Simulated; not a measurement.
# The substitutional impurity Bi_C in SiC (P6_3mc) at charge +1, part 2 of 2

Wanted: the geometry of Bi_C at charge +1 in SiC (P6_3mc), and the states that it brings. We take a cell of 108 host atoms with 1 C taken out and 1 Bi put in.

Plane-wave PAW DFT, r2SCAN; relaxation and single points of a defect supercell at fixed charge in a uniform background.

So far: Set-up; Relaxation, r2SCAN.

## 3. Levels and charges at this geometry

Level of this step: plane-wave PAW DFT, r2SCAN; single point of a charged defect supercell on the structure relaxed with r2SCAN; PAW set soft_1.

Defect states can disperse in a cell of this size, so the energy is taken again at a 2×2×2 shifted mesh, on the relaxed structure. This run also reports how far each state near the gap is spread.

The sampling is now a 2×2×2 shifted mesh.

File qp1.point/input.yaml:

```yaml
crystal:
  checkpoint: "../qp1.relax.run"
  host: checkpoint
total_charge: 1
basis:
  ecutwfc: 500
  xc_grid: 2
hamiltonian:
  xc: r2scan
  pseudopotentials: { kind: paw, paw: { folder: soft_1 } }
kpoints:
  mp_grid: { grid: [2, 2, 2], shift: [0.5, 0.5, 0.5] }
scf:
  occupations: { method: fermi_dirac, width: 0.01 }
  max_iter: 80
output:
  forces: true
  eigenvalues: true
  charged_corrections:
    epsilon: [7.09, 7.09, 7.35]
    static_epsilon: [10.43, 10.43, 10.95]
    defect_position: [0.555556, 0.444444, 0.541528]
  eigenstates: { localisation: true }
  populations: true
  band_densities: [{ bands: [v1, v1] }, { bands: [c1, c1] }]
  write_density: true
  write_potential: true
  volumetric_format: npy
checkpoint:
  read: "../qp1.relax.run"
  write: "../qp1.point.run"
  compress: false
  write_wavefunctions: false
  write_every: 100000
```

Started as:

```console
> dft run input.yaml --threads 8 --pin off --max-ram 15073MiB --backend cpu --events-out ev --progress --plain --runs-dir out
```

Numbers of over 12 decimals in the logs are rounded to 6 here.

Output:

```text
[...]
crystal.checkpoint: the structure is that of <dir>, a `relax` run, at its step 6: its result, under r2scan at a charge of 1 e; 108 atoms read, 0 with a starting moment; crystal.structure_sha256 for this input is
[...]
Crystal: 108 atoms, lattice volume = 1116.095 Å³
Basis set: ecut = 500 eV, 28399 PW (Γ), exchange–correlation on 144×144×240 points (8 copies of the dense FFT grid, shifted against one another)
Bands: 329, of which v1, the nominal top of the filled ones, is band 221 counted from 1 (220 counted from 0)
Symmetry: 1 space group operations
[...]
k-points: 4 of 8 (time reversal used)
[...]
SCF iter   6: F=-60295.090842 eV  HF=-60295.090842 eV  |F-HF|=1.43e-8  |Δ(HF+E_count)|=   5.66e-8  Δρ=2.68e-6  dr2=7.29e-8  dr2_τ=6.22e-9  ethr=2.26e-11  ⟨swp⟩=13.8  Hψ=10624  notcnv=0
SCF 1 converged in 6 iterations: F = -60295.090842 eV  dr2 = 7.29e-8
[...]
SCF converged after 6 iterations
Free energy (F): -60295.090842 eV
[...]
Internal energy: -60295.090842 eV  (E = F + TS)
E sigma→0 (E₀):  -60295.090842 eV
Fermi energy:    11.231731 eV
[...]
--- Forces (eV/Å), atoms counted from 1 ---
  atom   1  Si     0.03928213    -0.03018503     0.03789787
  atom   2  Si    -0.05280527     0.02009196     0.03278190
  [... 8 atoms left out ...]
  atom  11  C     -0.14287616    -0.16064208    -0.03154972
  [... 11 atoms left out ...]
  atom  23  C     -0.04561982     0.06171646    -0.04317989
  [... 23 atoms left out ...]
  atom  47  C      0.02665787     0.07865056    -0.03244787
  [... 3 atoms left out ...]
  atom  51  Si     0.06955976    -0.04614445     0.00959531
  [... 1 atom left out ...]
  atom  53  Si     0.05415401     0.16571857    -0.03334398
  [... 5 atoms left out ...]
  atom  59  Bi     0.00800861    -0.00322155     0.02677585
  [... 11 atoms left out ...]
  atom  71  C     -0.07081114     0.01417584    -0.05659823
  [... 17 atoms left out ...]
  atom  89  Si     0.04405851    -0.02323279     0.07716834
  [... 11 atoms left out ...]
  atom 101  Si    -0.11477799    -0.13269346    -0.03559970
  [... 5 atoms left out ...]
  atom 107  C      0.06074355     0.19894273    -0.03146053
  [... 1 atom left out ...]
  max |Σ_I F_I| component: 2.78e-2 eV/Å
[...]
F Makov-Payne    = n/a  (the rows are of the electrons' constant alone; dft place-levels tells what screens the charge)
[...]
--- Band table (eV) ---
[...]
[... further k-points left out ...]
--- Löwdin populations: 108 sites ---
  site symbol       q [e]
     0     Si      2.9250
     1     Si      2.9241
  [... 8 atoms left out ...]
    10      C      4.9715
  [... 11 atoms left out ...]
    22      C      4.9688
  [... 23 atoms left out ...]
    46      C      4.9686
  [... 3 atoms left out ...]
    50     Si      3.1358
  [... 1 atom left out ...]
    52     Si      3.1617
  [... 5 atoms left out ...]
    58     Bi     14.6675
  [... 11 atoms left out ...]
    70      C      4.9687
  [... 17 atoms left out ...]
    88     Si      3.1678
  [... 11 atoms left out ...]
   100     Si      3.1620
  [... 5 atoms left out ...]
   106      C      4.9714
  [... 1 atom left out ...]
  spilling = 0.010168 (of n_electrons = 442.000000)
--- Band densities, each state counted as filled ---
  window                                       electrons  max residual (eV)  cut levels
  bands: [v1, v1]                               2.000000             2.4e-9           0
  bands: [c1, c1]                               2.000000             4.0e-4           0
```

The job ended after 95 s (8 threads of Arm Neoverse V2, shared host; peak memory 8.2 GiB).

The column dr2 measures how far the density is from self-consistency, as an energy; F and HF (Harris–Foulkes) agree once it is small.

Under r2SCAN at a 2×2×2 shifted mesh the largest force component on this structure is 0.20 eV/Å, so it isn't at rest in these settings.

From eigenstates.tsv, first k-point; energies on the run's zero. The participation number counts the atoms that a state is spread over, of 108; bands count from 0.

```
spin  band  energy (eV)  occupation  participation  largest share on  share
both   215        9.151        2.00           66.4               C12   0.04
both   216        9.235        2.00           63.2               C43   0.04
both   217        9.341        2.00           69.9               C24   0.03
both   218        9.551        2.00           25.2              Bi59   0.14
both   219        9.823        2.00           19.3              Bi59   0.16
both   220       10.036        2.00           13.4              Bi59   0.19
both   221       12.206        0.00           54.7              Si51   0.05
both   222       12.582        0.00           99.6              Si88   0.02
both   223       12.761        0.00           71.2              Si64   0.03
both   224       12.883        0.00           97.6              Si75   0.02
both   225       13.061        0.00           94.6              Si75   0.02
```

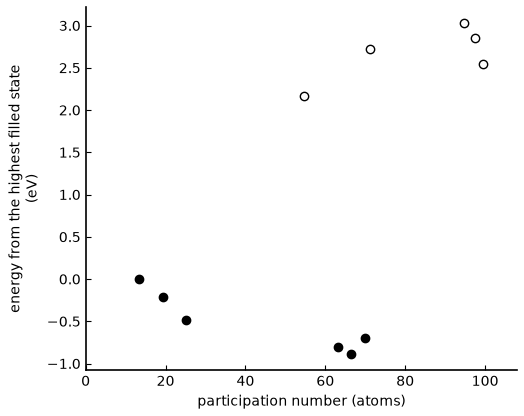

States next to the filling edge at the first k-point: energy against spread. Filled marks are occupied, open marks empty.

Under r2SCAN at the first k-point of a 2×2×2 shifted mesh, the highest filled state is spread over 13 of 108 atoms, and the lowest empty one, 2.17 eV above it, is spread over 55 of 108 atoms.

Valence electrons by atom (Löwdin), nearest atoms first, with the excess over far atoms of the same element, which can also hold differences between inequivalent host sites (the log counts sites from 0):

```
 atom  distance from the centre (Å)  electrons  excess
 Bi59                          0.06     14.667       -
 Si89                          2.30      3.168   0.236
 Si53                          2.31      3.162   0.230
Si101                          2.31      3.162   0.230
 Si51                          2.39      3.136   0.204
  C11                          3.14      4.971  -0.006
 C107                          3.14      4.971  -0.006
  C23                          3.14      4.969  -0.009
```

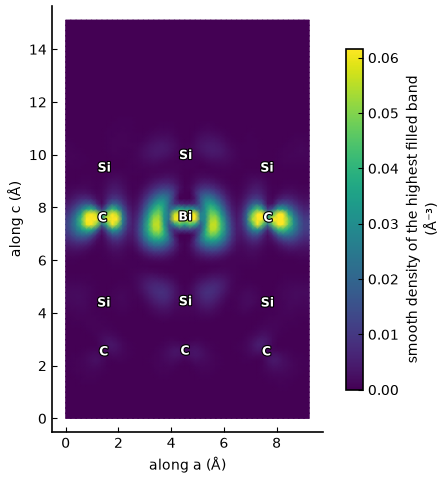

Smooth density of the highest filled band in the ac plane at fractional y = 0.444, through the centre, with atoms of Si and C and Bi within 0.45 Å of it.

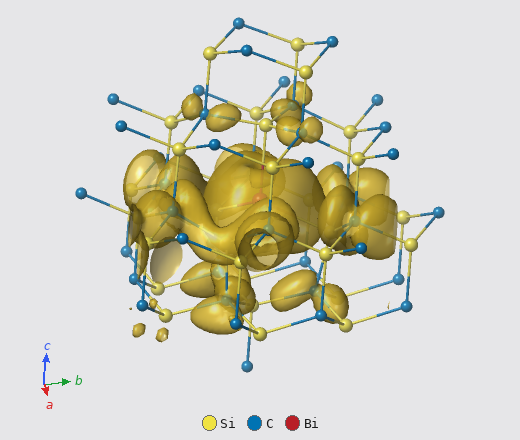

Surface of smooth density of the highest filled band = 0.0076 Å⁻³, which holds about 70 % of the integral of its size. Atoms within 5.5 Å of the centre are drawn.

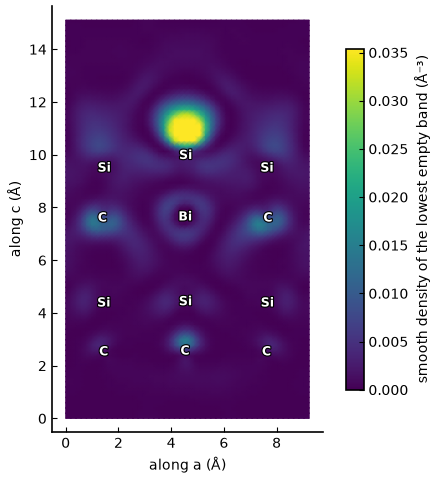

Smooth density of the lowest empty band in the ac plane at fractional y = 0.444, through the centre, with atoms of Si and C and Bi within 0.45 Å of it.

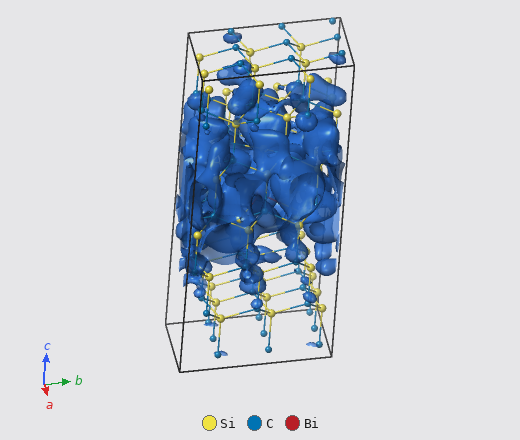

Surface of smooth density of the lowest empty band = 0.0025 Å⁻³, which holds about 70 % of the integral of its size. Bonds to atoms that aren't drawn are left out.

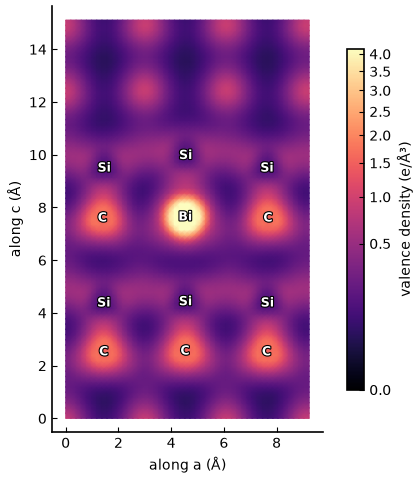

Valence density in the ac plane at fractional y = 0.444, through the centre, with atoms of Si and C and Bi within 0.45 Å of it. It is the smooth field of the valence electrons, not physical close to the nuclei. The colour scale is stretched toward low values.

From the caveats of place-levels on the r2SCAN run of this state at a 2×2×2 shifted mesh, each cut to its opening words:

- charge +1: it parts from the run at its places by a charge that spreads by about 2.6 Å along one vector (1.4 Å or more is wide), by its potential at epsilon [7.09, 7.09, [...]

## 4. What came out

```
charge                                                                 : +1
total moment                                                           : none, the run has no spin polarisation
energy gained in the first finished relaxation of this state as set up : 22.15 eV, from the randomly displaced start
largest displacement from the ideal sites                              : 0.50 Å
neighbours of Bi59                                                     : Si 2.33, Si 2.33, Si 2.33, Si 2.33, C 3.13, C 3.13, C 3.14, C 3.14, C 3.14, C 3.14, C 3.15, C 3.17, C 3.17 Å
move of Bi59 off its site                                              : 0.06 Å
highest filled state at the first k-point                              : spread over 13 of 108 atoms
lowest empty state at the first k-point                                : 2.17 eV above it, spread over 55 of 108 atoms
```

In words: At charge +1 the cell relaxes by 22.15 eV from its start (a figure that depends in part on that start) in its first finished relaxation; after the last one (r2SCAN) atoms stand up to 0.50 Å from the ideal sites; at the first k-point the highest filled state is spread over 13 of 108 atoms and the lowest empty one lies 2.17 eV above it. place-levels (r2SCAN) holds charge +1 at 0 μB, and puts (+1/0) at 2.21 eV above the valence top, with a gap of 2.37 eV. The energy fell by 22.154 eV from the randomly displaced start; against the sites as typed, Si51 ends farthest off, by 0.50 Å, once the mean shift is taken out. Against a neutral run at the same places, place-levels reads the difference in charge as wide (2.62 Å where it is widest against the cell, wide from 1.39 Å); the carrier so read can be that of either run. What this leaves open: r2SCAN makes the gap too small and tends to spread out bound carriers; spin–orbit coupling, which can matter with heavy atoms, is left out; force components of up to 0.20 eV/Å remain in a run at the final settings.

[Logs are printed without paths, hosts, clocks, repeated set-up lines and the standing remarks that a program may print on its own settings, such as how far it seeks lower states.]

[Hosts, paths, dates, database ids (printed as entryN), source tags and the programs' standing remarks are cut or masked in the printed files.]

[A defect's name tells the site on which it was built; relaxed atoms can leave that site.]

[For some hosts the program warned that the k-mesh of the response run may be too coarse for force constants and the static dielectric constant; such warnings are not shown here.]
